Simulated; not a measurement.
# The series with 10 electrons, Tl⁷¹⁺ to Fm⁹⁰⁺

Aim: how levels and radii change as the nucleus grows at a fixed number of electrons, all in [Ne].

Method: non-relativistic Kohn-Sham, LDA (Slater exchange, Perdew-Wang correlation), spin-polarised, spherical densities, point nucleus. Code: a radial shooting solver on a logarithmic mesh, Libxc functionals.

### Step 1. The system

| Quantity | Value |
| --- | --- |
| electrons | 10 |
| ions | Tl⁷¹⁺, Pb⁷²⁺, Bi⁷³⁺, Po⁷⁴⁺, At⁷⁵⁺, Rn⁷⁶⁺, Fr⁷⁷⁺, Ra⁷⁸⁺, Ac⁷⁹⁺, Th⁸⁰⁺, Pa⁸¹⁺, U⁸²⁺, Np⁸³⁺, Pu⁸⁴⁺, Am⁸⁵⁺, Cm⁸⁶⁺, Bk⁸⁷⁺, Cf⁸⁸⁺, Es⁸⁹⁺, Fm⁹⁰⁺ |
| configuration | [Ne] |

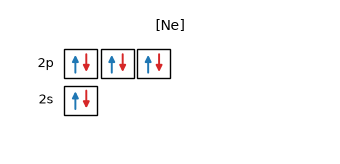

The shells outside the core, filled by Hund's rule for the drawing.

In the logs a row gives level, spin channel, occupation and eigenvalue; Etot, Ekin, Encl (electron-nucleus), Eh (Hartree) and Exc are energies, all in hartree; err is the last residual, it the number of iterations.

### Step 2. Tl⁷¹⁺

Settings of this run:

```text
Z 81
configuration [Ne]
relativity non-relativistic
functional lda,pw
spin polarised
nucleus point
```

The log of the run:

```text
1s      1   1.0000       -3066.87166680
2s      1   1.0000        -699.39894938
2p      1   3.0000        -685.25840617
1s      2   1.0000       -3066.87166680
2s      2   1.0000        -699.39894938
2p      2   3.0000        -685.25840617
Etot -12417.553936447737
Ekin 12416.397983998308
Encl -25522.49991642079
Eh 815.3414273226451
Exc -126.79343134789863
err 4.9799499709798546e-11
it 13
```

Highest occupied level: 2p at -18646.8 eV.

From the orbitals of this run (lengths in bohr):

```csv
level,occupation,energy (eV),<r>,outermost maximum (interpolated),90 % within,nodes
1s,2,-83454,0.01868,0.0124,0.0332,0
2s,2,-19031.6,0.07734,0.0668,0.118,1
2p,6,-18646.8,0.06522,0.0517,0.105,0
```

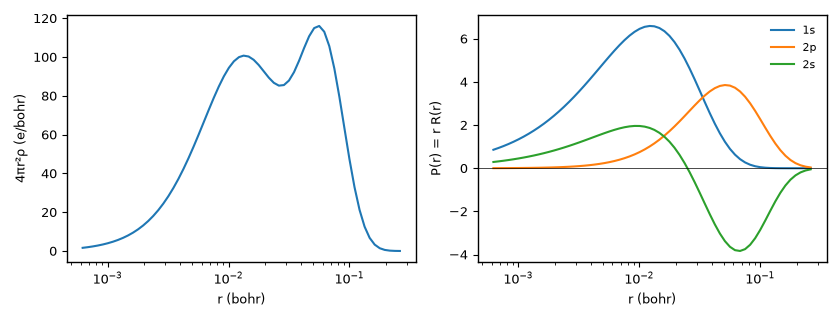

Left: shells in the radial density. Right: radial functions of the outer levels.

### Step 3. Pb⁷²⁺

Input: that of step 2 with these lines changed.

```diff
@@ -1,2 +1,2 @@
-Z 81
+Z 82
 configuration [Ne]
```

The log of the run:

```text
1s      1   1.0000       -3145.64589087
2s      1   1.0000        -718.23478784
2p      1   3.0000        -703.90627231
1s      2   1.0000       -3145.64589087
2s      2   1.0000        -718.23478784
2p      2   3.0000        -703.90627231
Etot -12734.646515555196
Ekin 12733.486835898135
Encl -26165.59046609329
Eh 825.8628902526038
Exc -128.4057756126436
err 4.8032747342274985e-11
it 13
```

Highest occupied level: 2p at -19154.3 eV.

### Step 4. Bi⁷³⁺

Input: that of step 3 with these lines changed.

```diff
@@ -1,2 +1,2 @@
-Z 82
+Z 83
 configuration [Ne]
```

The log of the run:

```text
1s      1   1.0000       -3225.42012442
2s      1   1.0000        -737.32062926
2p      1   3.0000        -722.80414145
1s      2   1.0000       -3225.42012442
2s      2   1.0000        -737.32062926
2p      2   3.0000        -722.80414145
Etot -13055.73906992377
Ekin 13054.57570800666
Encl -26816.6809927272
Eh 836.3842835166192
Exc -130.01806871984763
err 4.6348579112216415e-11
it 13
```

The top filled level is 2p, -19668.5 eV.

### Step 5. Po⁷⁴⁺

Input: that of step 4 with these lines changed.

```diff
@@ -1,2 +1,2 @@
-Z 83
+Z 84
 configuration [Ne]
```

The log of the run:

```text
1s      1   1.0000       -3306.19436704
2s      1   1.0000        -756.65647346
2p      1   3.0000        -741.95201340
1s      2   1.0000       -3306.19436704
2s      2   1.0000        -756.65647346
2p      2   3.0000        -741.95201340
Etot -13380.831599875422
Ekin 13379.664599565363
Encl -27475.771497195055
Eh 846.9056097270941
Exc -131.63031197282538
err 4.4707506153129744e-11
it 13
```

2p is the highest filled level (-20190 eV).

### Step 6. At⁷⁵⁺

Input: that of step 5 with these lines changed.

```diff
@@ -1,2 +1,2 @@
-Z 84
+Z 85
 configuration [Ne]
```

The log of the run:

```text
1s      1   1.0000       -3387.96861835
2s      1   1.0000        -776.24232028
2p      1   3.0000        -761.34988802
1s      2   1.0000       -3387.96861835
2s      2   1.0000        -776.24232028
2p      2   3.0000        -761.34988802
Etot -13709.924105730748
Ekin 13708.753509852882
Encl -28142.861980325553
Eh 857.4268713674278
Exc -133.2425066255055
err 4.3203010672833644e-11
it 13
```

The top filled level is 2p, -20717 eV.

### Step 7. Rn⁷⁶⁺

Input: that of step 6 with these lines changed.

```diff
@@ -1,2 +1,2 @@
-Z 85
+Z 86
 configuration [Ne]
```

The log of the run:

```text
1s      1   1.0000       -3470.74287796
2s      1   1.0000        -796.07816955
2p      1   3.0000        -780.99776515
1s      2   1.0000       -3470.74287796
2s      2   1.0000        -796.07816955
2p      2   3.0000        -780.99776515
Etot -14043.016587808499
Ekin 14041.842438182965
Encl -28817.952442906448
Eh 867.9480707998865
Exc -134.85465388490303
err 4.168100877330301e-11
it 13
```

The top filled level is 2p, -21252 eV.

### Step 8. Fr⁷⁷⁺

Input: that of step 7 with these lines changed.

```diff
@@ -1,2 +1,2 @@
-Z 86
+Z 87
 configuration [Ne]
```

The log of the run:

```text
1s      1   1.0000       -3554.51714554
2s      1   1.0000        -816.16402114
2p      1   3.0000        -800.89564463
1s      2   1.0000       -3554.51714554
2s      2   1.0000        -816.16402114
2p      2   3.0000        -800.89564463
Etot -14380.109046425387
Ekin 14378.93138390245
Encl -29501.042885687297
Eh 878.4692102728981
Exc -136.46675491343927
err 4.032244792751366e-11
it 13
```

The top filled level is 2p, -21793 eV.

### Step 9. Ra⁷⁸⁺

Input: that of step 8 with these lines changed.

```diff
@@ -1,2 +1,2 @@
-Z 87
+Z 88
 configuration [Ne]
```

The log of the run:

```text
1s      1   1.0000       -3639.29142075
2s      1   1.0000        -836.49987490
2p      1   3.0000        -821.04352633
1s      2   1.0000       -3639.29142075
2s      2   1.0000        -836.49987490
2p      2   3.0000        -821.04352633
Etot -14721.201481895472
Ekin 14720.020346388974
Encl -30192.133309381155
Eh 888.9902919278244
Exc -138.07881083111545
err 3.898194794135901e-11
it 13
```

Highest occupied level: 2p at -22342 eV.

### Step 10. Ac⁷⁹⁺

Input: that of step 9 with these lines changed.

```diff
@@ -1,2 +1,2 @@
-Z 88
+Z 89
 configuration [Ne]
```

The log of the run:

```text
1s      1   1.0000       -3725.06570326
2s      1   1.0000        -857.08573071
2p      1   3.0000        -841.44141013
1s      2   1.0000       -3725.06570326
2s      2   1.0000        -857.08573071
2p      2   3.0000        -841.44141013
Etot -15066.29389453002
Ekin 15065.109325049641
Encl -30891.22371466738
Eh 899.5113178052793
Exc -139.69082271756162
err 3.771521937462033e-11
it 13
```

The top filled level is 2p, -22897 eV.

### Step 11. Th⁸⁰⁺

Input: that of step 10 with these lines changed.

```diff
@@ -1,2 +1,2 @@
-Z 89
+Z 90
 configuration [Ne]
```

The log of the run:

```text
1s      1   1.0000       -3811.83999279
2s      1   1.0000        -877.92158843
2p      1   3.0000        -862.08929590
1s      2   1.0000       -3811.83999279
2s      2   1.0000        -877.92158843
2p      2   3.0000        -862.08929590
Etot -15415.386284637505
Ekin 15414.198319318795
Encl -31598.314102193297
Eh 910.0322898509532
Exc -141.30279161395674
err 3.6455969316070335e-11
it 13
```

The top filled level is 2p, -23459 eV.

### Step 12. Pa⁸¹⁺

Input: that of step 11 with these lines changed.

```diff
@@ -1,2 +1,2 @@
-Z 90
+Z 91
 configuration [Ne]
```

The log of the run:

```text
1s      1   1.0000       -3899.61428904
2s      1   1.0000        -899.00744796
2p      1   3.0000        -882.98718353
1s      2   1.0000       -3899.61428904
2s      2   1.0000        -899.00744796
2p      2   3.0000        -882.98718353
Etot -15768.478652522892
Ekin 15767.287328656974
Encl -32313.40447257612
Eh 920.5532099210936
Exc -142.91471852484023
err 3.526610088717237e-11
it 13
```

The top filled level is 2p, -24027 eV.

### Step 13. U⁸²⁺

Input: that of step 12 with these lines changed.

```diff
@@ -1,2 +1,2 @@
-Z 91
+Z 92
 configuration [Ne]
```

The log of the run:

```text
1s      1   1.0000       -3988.38859175
2s      1   1.0000        -920.34330918
2p      1   3.0000        -904.13507290
1s      2   1.0000       -3988.38859175
2s      2   1.0000        -920.34330918
2p      2   3.0000        -904.13507290
Etot -16125.57099848783
Ekin 16124.37635254904
Encl -33036.49482640463
Eh 931.0740797875765
Exc -144.52660441981476
err 3.4183554832558264e-11
it 13
```

Highest occupied level: 2p at -24603 eV.

### Step 14. Np⁸³⁺

Input: that of step 13 with these lines changed.

```diff
@@ -1,2 +1,2 @@
-Z 92
+Z 93
 configuration [Ne]
```

The log of the run:

```text
1s      1   1.0000       -4078.16290065
2s      1   1.0000        -941.92917200
2p      1   3.0000        -925.53296391
1s      2   1.0000       -4078.16290065
2s      2   1.0000        -941.92917200
2p      2   3.0000        -925.53296391
Etot -16486.663322830515
Ekin 16485.465390503097
Encl -33767.585164241114
Eh 941.5949011426555
Exc -146.13845023515387
err 3.308229096991107e-11
it 13
```

The top filled level is 2p, -25185 eV.

### Step 15. Pu⁸⁴⁺

Input: that of step 14 with these lines changed.

```diff
@@ -1,2 +1,2 @@
-Z 93
+Z 94
 configuration [Ne]
```

The log of the run:

```text
1s      1   1.0000       -4168.93721548
2s      1   1.0000        -963.76503630
2p      1   3.0000        -947.18085646
1s      2   1.0000       -4168.93721548
2s      2   1.0000        -963.76503630
2p      2   3.0000        -947.18085646
Etot -16851.75562584528
Ekin 16850.55444197116
Encl -34506.675486543376
Eh 952.1156756019832
Exc -147.75025687504524
err 1.8309555821176814e-08
it 12
```

Highest occupied level: 2p at -25774 eV.

### Step 16. Am⁸⁵⁺

Input: that of step 15 with these lines changed.

```diff
@@ -1,2 +1,2 @@
-Z 94
+Z 95
 configuration [Ne]
```

The log of the run:

```text
1s      1   1.0000       -4260.71153604
2s      1   1.0000        -985.85090200
2p      1   3.0000        -969.07875048
1s      2   1.0000       -4260.71153604
2s      2   1.0000        -985.85090200
2p      2   3.0000        -969.07875048
Etot -17220.847907822772
Ekin 17219.64350666222
Encl -35253.76579398528
Eh 962.6364047144042
Exc -149.36202521411792
err 1.779581367566918e-08
it 12
```

The top filled level is 2p, -26370 eV.

### Step 17. Cm⁸⁶⁺

Input: that of step 16 with these lines changed.

```diff
@@ -1,2 +1,2 @@
-Z 95
+Z 96
 configuration [Ne]
```

The log of the run:

```text
1s      1   1.0000       -4353.48586210
2s      1   1.0000       -1008.18676902
2p      1   3.0000        -991.22664585
1s      2   1.0000       -4353.48586210
2s      2   1.0000       -1008.18676902
2p      2   3.0000        -991.22664585
Etot -17593.940169049758
Ekin 17592.732584065376
Encl -36008.85608697519
Eh 973.1570899571742
Exc -150.97375609711878
err 1.7307110653545905e-08
it 12
```

Highest occupied level: 2p at -26973 eV.

### Step 18. Bk⁸⁷⁺

Input: that of step 17 with these lines changed.

```diff
@@ -1,2 +1,2 @@
-Z 96
+Z 97
 configuration [Ne]
```

The log of the run:

```text
1s      1   1.0000       -4447.26019342
2s      1   1.0000       -1030.77263727
2p      1   3.0000       -1013.62454251
1s      2   1.0000       -4447.26019342
2s      2   1.0000       -1030.77263727
2p      2   3.0000       -1013.62454251
Etot -17971.032409809093
Ekin 17969.821673768827
Encl -36771.94636598204
Eh 983.6777327454404
Exc -152.58545034132163
err 1.6840791199163388e-08
it 12
```

The top filled level is 2p, -27582 eV.

### Step 19. Cf⁸⁸⁺

Input: that of step 18 with these lines changed.

```diff
@@ -1,2 +1,2 @@
-Z 97
+Z 98
 configuration [Ne]
```

The log of the run:

```text
1s      1   1.0000       -4542.03452982
2s      1   1.0000       -1053.60850667
2p      1   3.0000       -1036.27244037
1s      2   1.0000       -4542.03452982
2s      2   1.0000       -1053.60850667
2p      2   3.0000       -1036.27244037
Etot -18352.124630379458
Ekin 18350.910775378805
Encl -37543.03663145497
Eh 994.198334434152
Exc -154.19710873744725
err 1.6395926071028103e-08
it 12
```

2p is the highest filled level (-28198 eV).

### Step 20. Es⁸⁹⁺

Input: that of step 19 with these lines changed.

```diff
@@ -1,2 +1,2 @@
-Z 98
+Z 99
 configuration [Ne]
```

The log of the run:

```text
1s      1   1.0000       -4637.80887109
2s      1   1.0000       -1076.69437714
2p      1   3.0000       -1059.17033936
1s      2   1.0000       -4637.80887109
2s      2   1.0000       -1076.69437714
2p      2   3.0000       -1059.17033936
Etot -18737.21683103576
Ekin 18735.999888517716
Encl -38322.126883823876
Eh 1004.7188963212016
Exc -155.80873205080172
err 1.597188062407029e-08
it 12
```

2p is the highest filled level (-28821 eV).

### Step 21. Fm⁹⁰⁺

Input: that of step 20 with these lines changed.

```diff
@@ -1,2 +1,2 @@
-Z 99
+Z 100
 configuration [Ne]
```

The log of the run:

```text
1s      1   1.0000       -4734.58321706
2s      1   1.0000       -1100.03024862
2p      1   3.0000       -1082.31823940
1s      2   1.0000       -4734.58321706
2s      2   1.0000       -1100.03024862
2p      2   3.0000       -1082.31823940
Etot -19126.309012048605
Ekin 19125.089012823817
Encl -39109.217123500464
Eh 1015.2394196504044
Exc -157.42032102235868
err 1.556675569436644e-08
it 12
```

Highest occupied level: 2p at -29451 eV.

### Step 22. What came out

```csv
ion,E (hartree),ε(1s) (eV),ε(2s) (eV),ε(2p) (eV),<r>(2p) (bohr)
Tl⁷¹⁺,-12417.5539,-83454,-19031.6,-18646.8,0.06522
Pb⁷²⁺,-12734.6465,-85597,-19544.2,-19154.3,0.06438
Bi⁷³⁺,-13055.7391,-87768,-20064,-19668.5,0.06356
Po⁷⁴⁺,-13380.8316,-89966,-20590,-20190,0.06276
At⁷⁵⁺,-13709.9241,-92191,-21123,-20717,0.06199
Rn⁷⁶⁺,-14043.0166,-94444,-21662,-21252,0.06123
Fr⁷⁷⁺,-14380.1090,-96723,-22209,-21793,0.06049
Ra⁷⁸⁺,-14721.2015,-99030,-22762,-22342,0.05976
Ac⁷⁹⁺,-15066.2939,-101364,-23322,-22897,0.05906
Th⁸⁰⁺,-15415.3863,-103725,-23889,-23459,0.05837
Pa⁸¹⁺,-15768.4787,-106114,-24463,-24027,0.05769
U⁸²⁺,-16125.5710,-108530,-25044,-24603,0.05703
Np⁸³⁺,-16486.6633,-110972,-25631,-25185,0.05639
Pu⁸⁴⁺,-16851.7556,-113443,-26225,-25774,0.05576
Am⁸⁵⁺,-17220.8479,-115940,-26826,-26370,0.05515
Cm⁸⁶⁺,-17593.9402,-118464,-27434,-26973,0.05454
Bk⁸⁷⁺,-17971.0324,-121016,-28049,-27582,0.05396
Cf⁸⁸⁺,-18352.1246,-123595,-28670,-28198,0.05338
Es⁸⁹⁺,-18737.2168,-126201,-29298,-28821,0.05282
Fm⁹⁰⁺,-19126.3090,-128835,-29933,-29451,0.05226
```

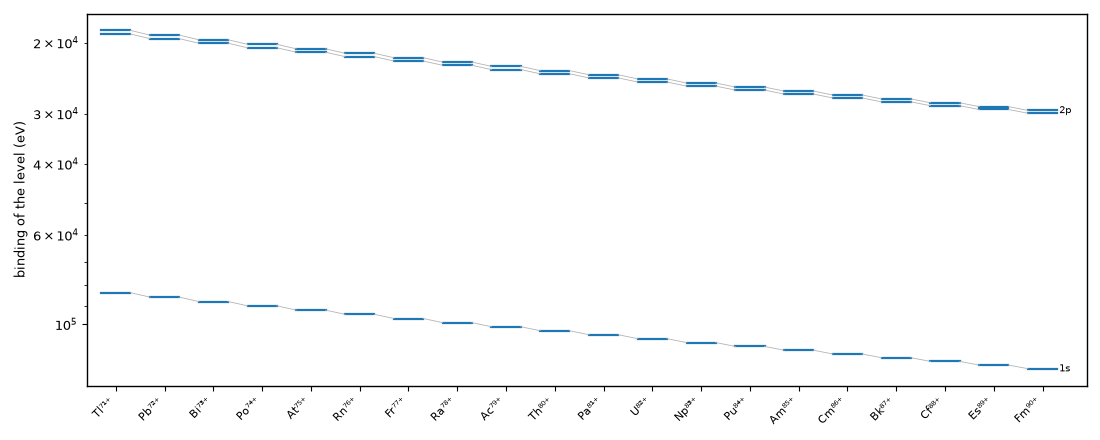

The outer levels along the series, on a logarithmic scale; empty levels red.

In words: Between Tl⁷¹⁺ and Fm⁹⁰⁺, 2p binds 1.58 times more strongly and its mean radius falls by a factor 1.25. The order of these tabulated levels, which need not hold every outer shell, does not change along the series. The configuration is held, so it need not be the ground state of every ion.

Cost: 20 timed runs behind this took 0.05 s of wall time each, on one thread (processor not recorded).
